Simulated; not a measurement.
# Phonons of InPd

InPd in the cubic space group Pm3̄m, with a = 3.247 Å. The plot shows phonons computed with PBEsol from force constants that density-functional perturbation theory gave on 4 × 4 × 4 wavevectors (a plane-wave cutoff of 420 eV and 16 × 16 × 16 k-points), at the computed lattice constants. The density of states beside it is slightly smoothed.

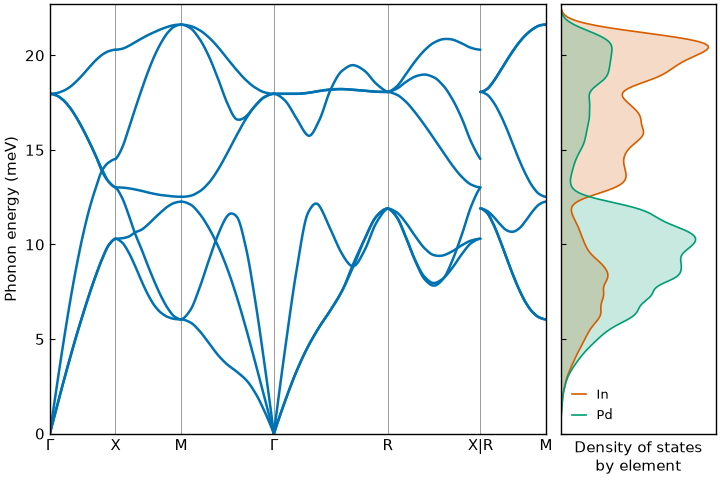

The primitive cell holds two atoms, which makes six branches: three acoustic ones and three optical ones. Half of the modes lie below 12.6 meV. With these modes the heat capacity at 300 K is 98 % of the Dulong–Petit value. The zero-point energy comes to 19.7 meV per atom.

Run time: 11 min on 4 threads of Arm Neoverse V1, shared host (DFPT phonons, PBEsol, InPd, 2 atoms, k-mesh 16×16×16, cutoff 420 eV, q-mesh 4×4×4).
